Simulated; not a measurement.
# The valence band of KB3H8 as photoemission sees it, part 2 of 3

Wanted: projected DOS of KB3H8, weighted into photoemission and X-ray emission spectra, at several levels of theory.

DFT, r2SCAN, plane-wave PAW, default files, scalar-relativistic (the session's first sound run).

So far: The structure; The base run.

## 2. The base run (continued)

The broadened DOS, unweighted empty DOS has structure finer than the step of the table below, so its rows give means over 1 eV, whole bins alone (the curve runs from -0.970 to 14.4 eV). Peaks (eV: height): 8.0: 8.87, 9.2: 9.97, 11.3: 10.7.

Broadened DOS, unweighted empty DOS against E, zero at the valence-band maximum; means over each step:

```csv
E (eV),"broadened DOS, unweighted empty DOS (states/eV/cell)"
5,4.8e-5
6,1.04
7,6.29
8,8.13
9,8.60
10,9.26
11,9.61
12,8.02
13,7.57
```

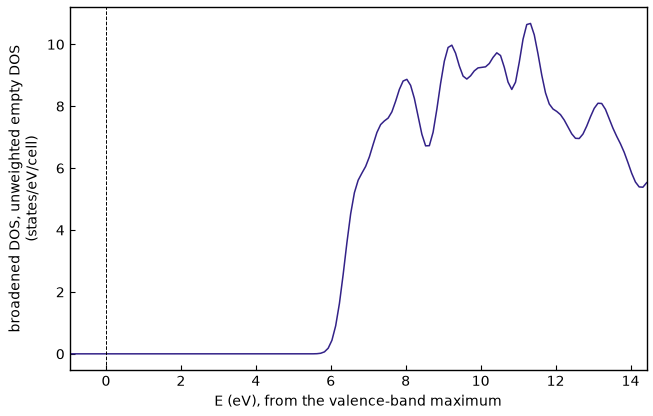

Broadened DOS, unweighted empty DOS, plotted against E.

The spectra weight each projected shell by its atomic cross section (Dirac–Hartree–Slater) and angular factor, for linear light with the analyser at 30° from the polarisation. Broadening, on top of any smearing of the DOS itself: a Gaussian of 0.2 eV and a Lorentzian of 0.1 eV plus 0.05 times the binding energy (full widths), Fermi edge at 77 K. Curves are cut 10 eV under the photon energy, above any shell that the free atom's threshold puts out of reach, or at the lower edge of the window: 10.9 eV at 21.2 eV, 13.4 eV at 40.8 eV, 13.4 eV at 150 eV, 13.4 eV at 1486.7 eV and 13.4 eV at 5414.7 eV. A star in tables and legends marks shells that hold the states left over by the projection (0.9 % of the filled ones), a stand-in for orbitals that the files don't project on. Dipole terms alone, which is rough above 3 keV; no background, satellites or final-state effects.

Share of each shell in the spectrum's area (%), by photon energy:

```csv
shell,21.2 eV,40.8 eV,150 eV,1486.7 eV,5414.7 eV
B 2s,6.6,16.8,12.5,7.5,10.8
B 2p,40.5,38.4,5.1,0.2,0.1
H 1s,52.8,34.0,4.7,0.5,0.5
K 3p,0.0,10.8,77.5,91.4,87.9
```

At this level the gap is 6.19 eV on the path.

## 3. With RPBE

This step: DFT, RPBE, plane-wave PAW, default files, scalar-relativistic.

The run is repeated with RPBE on the same cell, to see how much the levels hang on the functional.

The input, input.yaml:

```yaml
crystal:
  lattice:
    - [3.712815, -4.04043, 0.0]
    - [3.712815, 4.04043, 0.0]
    - [0.0, 0.0, 8.19595]
  atoms:
    - { symbol: K, position: [0.33002, 0.66998, 0.25] }
    - { symbol: K, position: [0.66998, 0.33002, 0.75] }
    - { symbol: B, position: [0.9107, 0.0893, 0.25] }
    - { symbol: B, position: [0.0893, 0.9107, 0.75] }
    - { symbol: B, position: [0.2787, 0.7213, 0.85961] }
    - { symbol: B, position: [0.7213, 0.2787, 0.35961] }
    - { symbol: B, position: [0.7213, 0.2787, 0.14039] }
    - { symbol: B, position: [0.2787, 0.7213, 0.64039] }
    - { symbol: H, position: [0.14493, 0.12893, 0.75] }
    - { symbol: H, position: [0.85507, 0.87107, 0.25] }
    - { symbol: H, position: [0.12893, 0.14493, 0.25] }
    - { symbol: H, position: [0.87107, 0.85507, 0.75] }
    - { symbol: H, position: [0.1356, 0.8644, 0.92314] }
    - { symbol: H, position: [0.8644, 0.1356, 0.42314] }
    - { symbol: H, position: [0.8644, 0.1356, 0.07686] }
    - { symbol: H, position: [0.1356, 0.8644, 0.57686] }
    - { symbol: H, position: [0.52231, 0.20131, 0.08919] }
    - { symbol: H, position: [0.47769, 0.79869, 0.58919] }
    - { symbol: H, position: [0.20131, 0.52231, 0.91081] }
    - { symbol: H, position: [0.79869, 0.47769, 0.41081] }
    - { symbol: H, position: [0.47769, 0.79869, 0.91081] }
    - { symbol: H, position: [0.52231, 0.20131, 0.41081] }
    - { symbol: H, position: [0.79869, 0.47769, 0.08919] }
    - { symbol: H, position: [0.20131, 0.52231, 0.58919] }
kpoints:
  mp_grid: { grid: [6, 6, 4] }
  band_path:
    path:
      - [[0.0, 0.0, 0.0], [-0.5, 0.5, 0.0], [-0.461102, 0.538898, 0.0]]
      - [[0.461102, 0.461102, 0.0], [0.0, 0.0, 0.0], [0.0, 0.0, 0.5], [0.461102, 0.461102, 0.5]]
      - [[-0.461102, 0.538898, 0.5], [-0.5, 0.5, 0.5], [-0.5, 0.5, 0.0]]
      - [[0.0, 0.0, 0.0], [0.0, 0.5, 0.0], [0.0, 0.5, 0.5]]
    npoints: 6
scf:
  occupations: { method: fermi_dirac, width: 0.05 }
  n_extra_bands: 40
hamiltonian:
  xc: rpbe
  pseudopotentials: { kind: paw }
output:
  forces: true
  stress: true
  dos:
    projected:
      site_lists:
        K1: [0, 1]
        B3: [2, 3]
        B5: [4, 5, 6, 7]
        H9: [8, 9, 10, 11]
        H13: [12, 13, 14, 15]
        H17: [16, 17, 18, 19, 20, 21, 22, 23]
    de: 0.05
    e_range: [-30, 12]
    nscf_kmesh: { grid: [10, 10, 6] }
  fatbands: true
```

Started as:

```
$ dft run input.yaml --threads 2 --pin off --max-ram 4096MiB --backend cpu --events-out ev --progress --plain --runs-dir out
```

Numbers of over 12 decimals in the logs are rounded to 6 here.

The program printed:

```text
[...]
Crystal: 24 atoms, lattice volume = 245.901 Å³
Basis set: ecut = 420 eV, 4799 PW (Γ), exchange–correlation on 80×80×120 points (8 copies of the dense FFT grid, shifted against one another)
Bands: 66, of which v1, the nominal top of the filled ones, is band 26 counted from 1 (25 counted from 0)
Symmetry: 8 space group operations
[...]
k-points: 39 of 144
[...]
SCF iter   1: F=—  HF=-4287.485953 eV  |F-HF|=—  |Δ(HF+E_count)|=         —  Δρ=4.28e-3  dr2=4.14e-2  ethr=1.77e-3  ⟨swp⟩=5.9  Hψ=12683  notcnv=0  defer=663
[...]
SCF iter   7: F=-4287.480381 eV  HF=-4287.480381 eV  |F-HF|=2.85e-9  |Δ(HF+E_count)|=   1.66e-8  Δρ=1.59e-6  dr2=1.13e-8  ethr=1.92e-10  ⟨swp⟩=14.2  Hψ=16604  notcnv=0
SCF 1 converged in 7 iterations: F = -4287.480381 eV  dr2 = 1.13e-8
[...]
NSCF: frozen V_eff on 58 k-points
[...]
SCF converged after 7 iterations
Free energy (F): -4287.480381 eV
[...]
Internal energy: -4287.480381 eV  (E = F + TS)
E sigma→0 (E₀):  -4287.480381 eV
Fermi energy:    2.281025 eV
[...]
--- Forces (eV/Å), atoms counted from 1 ---
  atom   1  K      0.00000000    -0.04589510     0.00000000
  atom   2  K      0.00000000     0.04589510     0.00000000
  atom   3  B      0.00000000    -0.16157465     0.00000000
  atom   4  B      0.00000000     0.16157465     0.00000000
  atom   5  B      0.00000000    -0.06749620     0.14704894
  atom   6  B     -0.00000000     0.06749620     0.14704894
  atom   7  B     -0.00000000     0.06749620    -0.14704894
  atom   8  B      0.00000000    -0.06749620    -0.14704894
  atom   9  H     -0.02559213    -0.03815549     0.00000000
  atom  10  H      0.02559213     0.03815549     0.00000000
  atom  11  H     -0.02559213     0.03815549     0.00000000
  atom  12  H      0.02559213    -0.03815549     0.00000000
  atom  13  H      0.00000000    -0.02179615    -0.00622765
  atom  14  H      0.00000000     0.02179615    -0.00622765
  atom  15  H      0.00000000     0.02179615     0.00622765
  atom  16  H      0.00000000    -0.02179615     0.00622765
  atom  17  H      0.03270812    -0.00761015     0.01099604
  atom  18  H     -0.03270812     0.00761015     0.01099604
  atom  19  H      0.03270812     0.00761015    -0.01099604
  atom  20  H     -0.03270812    -0.00761015    -0.01099604
  atom  21  H     -0.03270812     0.00761015    -0.01099604
  atom  22  H      0.03270812    -0.00761015    -0.01099604
  atom  23  H     -0.03270812    -0.00761015     0.01099604
  atom  24  H      0.03270812     0.00761015     0.01099604
  max |Σ_I F_I| component: 3.47e-18 eV/Å
--- Stress (GPa, compression-positive) ---
        1.344189       0.000000       0.000000
        0.000000       1.688558       0.000000
        0.000000       0.000000       1.830067
  P = ⅓ Tr σ = 1.6209 GPa (16.209 kbar)
--- Band table (eV; the first three rows and the last of 39) ---
  k-point 0: bands = [... 22 lower, -1.5175, -1.3090, -1.0444, -0.8940, 5.5631, 5.9546, 6.1606, 6.5643, ... 36 higher]
  k-point 1: bands = [... 22 lower, -1.3944, -1.2710, -1.0765, -0.9633, 5.6449, 6.1033, 6.1667, 6.3484, ... 36 higher]
  k-point 2: bands = [... 22 lower, -1.1711, -1.1711, -1.1547, -1.1547, 5.9346, 5.9346, 6.2746, 6.2746, ... 36 higher]
  k-point 38: bands = [... 22 lower, -1.0678, -1.0678, -0.9130, -0.9130, 5.2403, 5.2403, 6.7744, 6.7744, ... 36 higher]
```

The job ended after 97 s (2 threads of Arm Neoverse V1, shared host; peak memory 1.1 GiB; 3.2 min of CPU time).

Numbers from this step:

```yaml
free_energy: -4287.4804 eV
fermi_energy: 2.281 eV
pressure: 1.621 GPa
gap_on_the_k_mesh: 5.942 eV
share_of_occupied_states_in_no_projected_shell: 0.0096 of the occupied states in the window
gap_on_the_path: 5.942 eV
least_direct_gap_on_the_path: 6.072 eV
```

The electronic bands at the labelled points (eV, zero at the valence-band maximum; v1 is the highest filled band, c1 the lowest empty one):

```csv
point,v4,v3,v2,v1,c1,c2
Γ,-0.82,-0.61,-0.34,-0.19,6.26,6.66
Y,-0.47,-0.37,-0.27,0.00,6.07,6.31
C0,-0.49,-0.37,-0.28,-0.01,6.08,6.34
jump to Σ0,-0.49,-0.37,-0.28,-0.01,6.08,6.34
Γ,-0.82,-0.61,-0.34,-0.19,6.26,6.66
Z,-0.47,-0.47,-0.45,-0.45,6.64,6.64
A0,-0.37,-0.37,-0.22,-0.22,5.96,5.96
jump to E0,-0.37,-0.37,-0.22,-0.22,5.96,5.96
T,-0.37,-0.37,-0.21,-0.21,5.94,5.94
Y,-0.47,-0.37,-0.27,0.00,6.07,6.31
jump to Γ,-0.82,-0.61,-0.34,-0.19,6.26,6.66
S,-0.67,-0.48,-0.40,-0.30,6.48,6.58
R,-0.71,-0.71,-0.17,-0.17,6.46,6.46
```

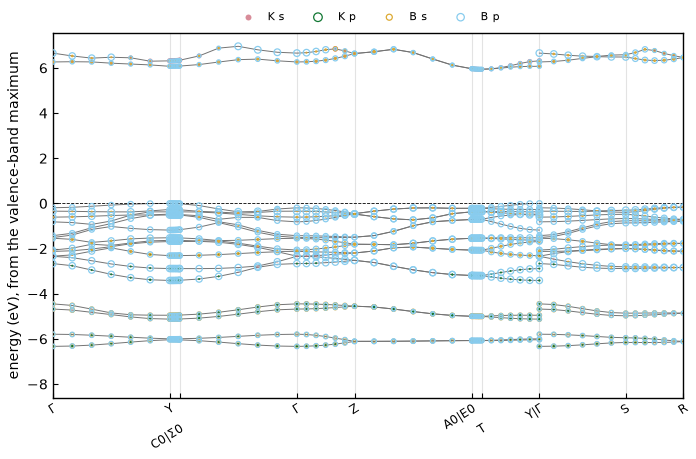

Electronic bands along the path; dots are coloured as in the legend, and their area grows with the weight.

This run's widths, added to any smearing of the DOS itself: Gaussian 0.15 eV, Lorentzian 0.2 eV plus 0.08 an eV of depth. Intensity against binding energy, zero at the valence-band maximum; values in % of the maximum within 13 eV:

```
binding energy (eV)  21.2 eV  100 eV  400 eV  1486.7 eV  9251.7 eV
                  0     31.3    6.68    1.00      0.540      0.532
                  2     74.3    17.3    2.85       1.70       2.23
                  4     8.47    3.68    1.31       1.10       1.32
                  6     29.0    13.2    4.23       3.42       4.32
                  8     3.83    4.77    3.14       2.99       3.22
                 10     5.72    15.3    12.6       12.3       12.7
                 12        -    68.0    67.9       67.9       67.9
```

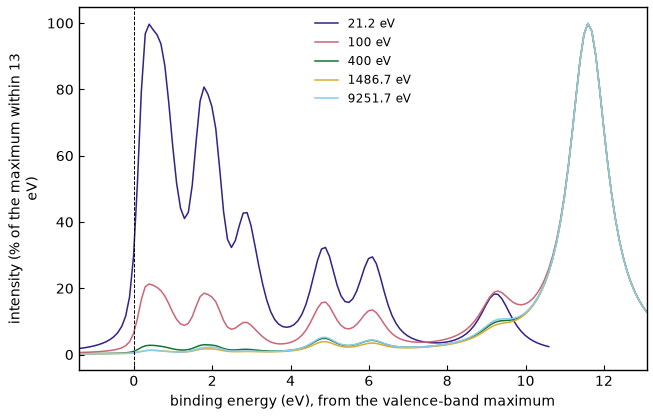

Intensity, plotted against binding energy.

Spectra as before, but with a recipe of its own (widths, and in some runs the light), which changes peak heights and what is resolved: Gaussian 0.15 eV, Lorentzian 0.2 eV plus 0.08 times the binding energy, linear light, analyser at 54.7°, Fermi edge at 77 K; some photon energies differ too.

The two runs compared:

```csv
quantity,this run,base run,difference
gap on the path (eV),5.9416,6.1904,-0.249
least direct gap on the path (eV),6.0718,6.3221,-0.250
gap on the k-mesh (eV),5.9416,6.1904,-0.249
```

The two runs differ clearly in the gap on the k-mesh: 5.94 eV against 6.19 eV.

At this level the gap is 5.94 eV on the path.

## 4. With PBEsol

This step: DFT, PBEsol, plane-wave PAW, default files, scalar-relativistic.

The run is repeated with PBEsol on the same cell, to see how much the levels hang on the functional.

input.yaml, as its differences from that of step 3:

```diff
@@ -43,3 +43,3 @@
 hamiltonian:
-  xc: rpbe
+  xc: pbesol
   pseudopotentials: { kind: paw }
```

The program printed:

```text
[...]
Crystal: 24 atoms, lattice volume = 245.901 Å³
Basis set: ecut = 420 eV, 4799 PW (Γ), exchange–correlation on 80×80×120 points (8 copies of the dense FFT grid, shifted against one another)
Bands: 66, of which v1, the nominal top of the filled ones, is band 26 counted from 1 (25 counted from 0)
Symmetry: 8 space group operations
[...]
k-points: 39 of 144
[...]
SCF iter   1: F=—  HF=-4203.361716 eV  |F-HF|=—  |Δ(HF+E_count)|=         —  Δρ=6.78e-3  dr2=8.24e-2  ethr=1.77e-3  ⟨swp⟩=6.0  Hψ=12768  notcnv=0  defer=621
[...]
SCF iter   7: F=-4203.338820 eV  HF=-4203.338820 eV  |F-HF|=1.03e-8  |Δ(HF+E_count)|=   3.07e-7  Δρ=1.72e-6  dr2=1.07e-8  ethr=1.92e-10  ⟨swp⟩=13.9  Hψ=17002  notcnv=0
SCF 1 converged in 7 iterations: F = -4203.338820 eV  dr2 = 1.07e-8
[...]
SCF converged after 7 iterations
Free energy (F): -4203.338820 eV
[...]
Internal energy: -4203.338820 eV  (E = F + TS)
E sigma→0 (E₀):  -4203.338820 eV
Fermi energy:    2.032876 eV
[...]
--- Forces (eV/Å), atoms counted from 1 ---
  atom   1  K      0.00000000    -0.06667662     0.00000000
  atom   2  K      0.00000000     0.06667662     0.00000000
  atom   3  B      0.00000000     0.26075881     0.00000000
  atom   4  B      0.00000000    -0.26075881     0.00000000
  atom   5  B      0.00000000     0.02820177    -0.20840180
  atom   6  B      0.00000000    -0.02820177    -0.20840180
  atom   7  B      0.00000000    -0.02820177     0.20840180
  atom   8  B      0.00000000     0.02820177     0.20840180
  atom   9  H      0.12912289     0.07411388     0.00000000
  atom  10  H     -0.12912289    -0.07411388     0.00000000
  atom  11  H      0.12912289    -0.07411388     0.00000000
  atom  12  H     -0.12912289     0.07411388     0.00000000
  atom  13  H      0.00000000     0.07471971     0.01940743
  atom  14  H     -0.00000000    -0.07471971     0.01940743
  atom  15  H     -0.00000000    -0.07471971    -0.01940743
  atom  16  H      0.00000000     0.07471971    -0.01940743
  atom  17  H     -0.11266521     0.03868835    -0.04505214
  atom  18  H      0.11266521    -0.03868835    -0.04505214
  atom  19  H     -0.11266521    -0.03868835     0.04505214
  atom  20  H      0.11266521     0.03868835     0.04505214
  atom  21  H      0.11266521    -0.03868835     0.04505214
  atom  22  H     -0.11266521     0.03868835     0.04505214
  atom  23  H      0.11266521     0.03868835    -0.04505214
  atom  24  H     -0.11266521    -0.03868835    -0.04505214
  max |Σ_I F_I| component: 5.55e-17 eV/Å
--- Stress (GPa, compression-positive) ---
        0.276889       0.000000       0.000000
        0.000000      -0.701222       0.000000
        0.000000       0.000000      -1.021888
  P = ⅓ Tr σ = -0.4821 GPa (-4.821 kbar)
--- Band table (eV; the first three rows and the last of 39) ---
  k-point 0: bands = [... 22 lower, -1.5998, -1.4560, -1.2043, -0.9212, 5.1754, 5.5337, 5.6212, 6.0940, ... 36 higher]
  k-point 1: bands = [... 22 lower, -1.4651, -1.4228, -1.2364, -0.9960, 5.2427, 5.6054, 5.6738, 5.9134, ... 36 higher]
  k-point 2: bands = [... 22 lower, -1.3297, -1.3297, -1.2039, -1.2039, 5.4777, 5.4777, 5.7949, 5.7949, ... 36 higher]
  k-point 38: bands = [... 22 lower, -1.2063, -1.2063, -0.9311, -0.9311, 4.7692, 4.7692, 6.2778, 6.2778, ... 36 higher]
```

Wall time 96 s (2 threads); peak memory 1.1 GiB; 3.2 min of CPU time.

This step gave:

```
free energy                                    : -4203.3388 eV
Fermi energy                                   : 2.033 eV
pressure                                       : -0.4821 GPa
gap on the k-mesh                              : 5.487 eV
share of occupied states in no projected shell : 0.0083 of the occupied states in the window
gap on the path                                : 5.487 eV
least direct gap on the path                   : 5.681 eV
```

The electronic bands at the labelled points (eV, zero at the valence-band maximum; v1 is the highest filled band, c1 the lowest empty one):

```
     point     v4     v3     v2     v1    c1    c2
         Γ  -0.88  -0.74  -0.49  -0.20  5.89  6.25
         Y  -0.48  -0.47  -0.26   0.00  5.70  5.86
        C0  -0.51  -0.46  -0.28  -0.01  5.71  5.89
jump to Σ0  -0.51  -0.46  -0.28  -0.01  5.71  5.89
         Γ  -0.88  -0.74  -0.49  -0.20  5.89  6.25
         Z  -0.61  -0.61  -0.49  -0.49  6.20  6.20
        A0  -0.49  -0.49  -0.22  -0.22  5.51  5.51
jump to E0  -0.49  -0.49  -0.22  -0.22  5.51  5.51
         T  -0.49  -0.49  -0.21  -0.21  5.49  5.49
         Y  -0.48  -0.47  -0.26   0.00  5.70  5.86
 jump to Γ  -0.88  -0.74  -0.49  -0.20  5.89  6.25
         S  -0.72  -0.59  -0.43  -0.40  6.05  6.26
         R  -0.78  -0.78  -0.23  -0.23  6.04  6.04
```

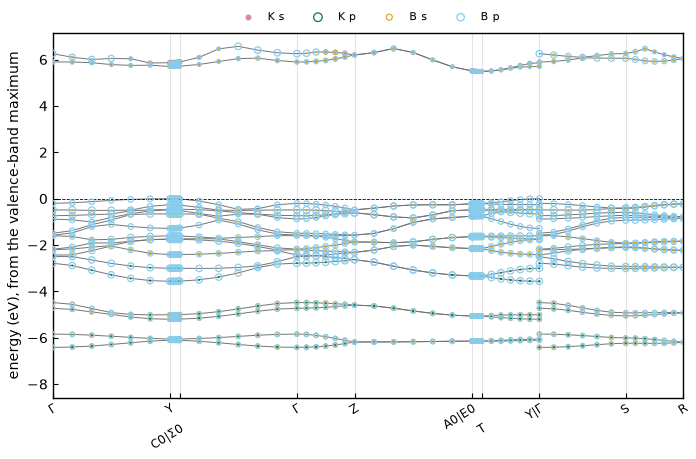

Electronic bands along the path; dots are coloured as in the legend, and their area grows with the weight.

Maxima picked by a test of local sharpness, so broad peaks and shoulders can be missing; peaks within 0.45 eV of a curve's cut are left out. Valence peaks, by row:

| photon energy (eV) | binding energy (eV) | height (% of the maximum within 13 eV) | main shell | its share (%) |
| --- | --- | --- | --- | --- |
| 21.2 | 9.299 | 30.95 | H 1s | 52.08 |
| 21.2 | 6.149 | 39.46 | H 1s | 55.55 |
| 21.2 | 4.899 | 40.44 | H 1s | 56.73 |
| 21.2 | 2.999 | 44.18 | B 2p | 54.76 |
| 21.2 | 1.899 | 80.86 | H 1s | 52.66 |
| 21.2 | 0.6987 | 100 | H 1s | 51.99 |
| 60 | 11.55 | 83.1 | K 3p | 95.77 |
| 60 | 9.299 | 72.98 | B 2s | 73.05 |
| 60 | 6.149 | 59.72 | B 2s | 47.26 |
| 60 | 4.899 | 66.61 | B 2s | 54.32 |
| 60 | 2.999 | 45.39 | B 2p | 63.35 |
| 60 | 1.899 | 84.3 | B 2p | 51.76 |
| 60 | 0.6487 | 100 | B 2p | 57.04 |
| 1487 | 11.55 | 100 | K 3p | 99.86 |
| 1487 | 9.349 | 5.889 | B 2s | 67.22 |
| 5950 | 11.55 | 100 | K 3p | 99.74 |
| 5950 | 9.349 | 8.739 | B 2s | 75.6 |
| 5950 | 6.149 | 4.046 | B 2s | 87.19 |
| 5950 | 4.899 | 5.061 | B 2s | 89.37 |

Spectra as before, but with a recipe of its own (widths, and in some runs the light), which changes peak heights and what is resolved: Gaussian 0.3 eV, Lorentzian 0.2 eV plus 0.03 times the binding energy, linear light, analyser at 0°, Fermi edge at 300 K; some photon energies differ too.

Side by side:

```csv
quantity,this run,base run,difference
gap on the path (eV),5.4869,6.1904,-0.704
least direct gap on the path (eV),5.6806,6.3221,-0.641
gap on the k-mesh (eV),5.4869,6.1904,-0.704
```

The two runs differ clearly in the gap on the k-mesh: 5.49 eV against 6.19 eV.

At this level the gap is 5.49 eV on the path.

[end of part 2 of 3]

[Logs are printed without paths, hosts, clocks, repeated set-up lines and the standing remarks that a program may print on its own settings, such as how far it seeks lower states.]

[Hosts, paths, dates, database ids (printed as entryN), source tags and the programs' standing remarks are cut or masked in the printed files.]

[Maps of the electrostatic potential energy from the program leave out the sawtooth potential of an applied field or a dipole correction, so their vacuum need not be flat; work functions include it.]

[Peak lists hold at most the 14 tallest peaks of each spectrum; further lines can be left out.]
